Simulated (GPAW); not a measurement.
# Local fields in the response of NaCl

NaCl (space group Fm3̄m, No. 225), with a = 5.620 Å. GPAW computed the response with PBE, in the random-phase approximation with local fields, on a mesh of 11 × 11 × 11 k-points, with Lorentzian lines of 0.30 eV full width, widened afterwards by a Gaussian of 0.42 eV to dampen the ripples of the k-mesh.

The dashed curve comes from the same bands and matrix elements, but takes the inner field as uniform.

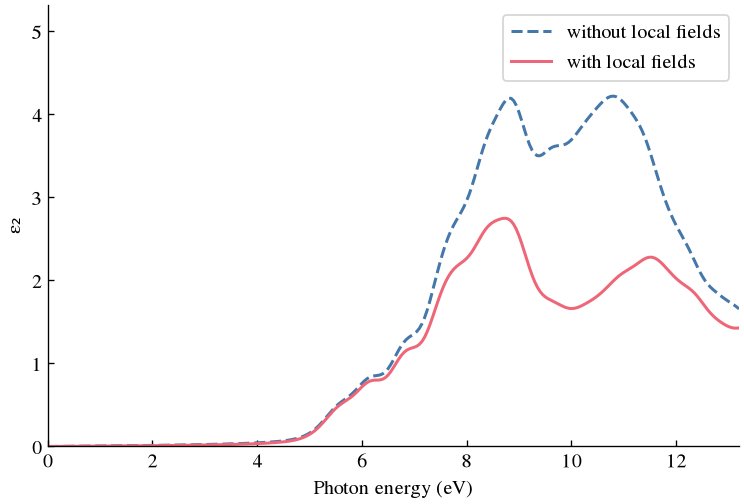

Local fields take the electrons' dielectric constant ε∞ from 2.73 to 2.32, a change of −15.0 %. Over the range shown they shrink the area under ε₂ by 35 %.

Small bumps, above all near the onset, can be left over from the k-mesh. The attraction between electron and hole is left out; with a gap this wide it binds excitons that shape the first part of a measured spectrum. The gap of PBE is as a rule too small: direct transitions that show just above it here may need more energy in the real crystal.

Measured cost of this study's runs, whether or not they are used above (GPAW, PBE, NaCl, 2 atoms, cutoff 500 eV), all on 1 thread of Arm Neoverse V1, shared host:

| run | k-mesh | local-field cutoff | wall time |
| --- | --- | --- | --- |
| SCF | 7×7×7 | – | 6.6 s |
| states at fixed density | 11×11×11 | – | 48 s |
| dielectric function | 11×11×11 | 50 eV | 8.1 s |

Each time is that of one step. Some steps read the files of earlier runs, which need not all be listed here.
